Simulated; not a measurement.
# Atoms in NbH

NbH (space group Cmme, No. 67), with a = 3.661 Å, b = 4.776 Å and c = 4.779 Å. The picture shows the structure after relaxing cell and atoms with r²SCAN.

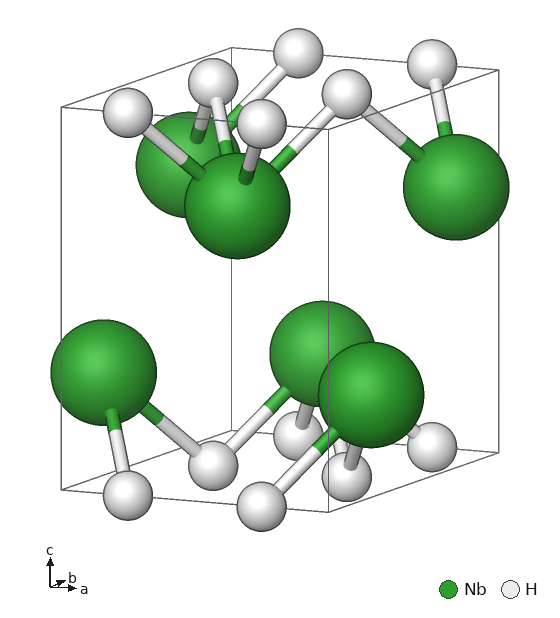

An atom on a face belongs half to this cell, one on an edge a quarter and one at a corner an eighth, since the neighbouring cells share it. That gives:

| element | place | drawn | share of each | atoms |
| --- | --- | --- | --- | --- |
| Nb | on a face | 4 | 1/2 | 2 |
| Nb | inside | 2 | 1 | 2 |
| H | on an edge | 8 | 1/4 | 2 |
| H | on a face | 4 | 1/2 | 2 |

So the cell holds 4 Nb and 4 H, which is four formula units of NbH.

Its volume is 83.56 Å³ and the atoms in it weigh 375.66 u, so the density is 375.66 × 1.6605 / 83.56 = 7.47 g/cm³.

The structure is taken as given: this run doesn't tell whether it is the form that the compound takes at room conditions.

Cost of the run (cell relaxation, r2SCAN, NbH, 4 atoms, k-mesh 13×13×8, cutoff 500 eV): 2 min of wall time on 1 thread of Intel Xeon 6975P-C (Granite Rapids), shared host.
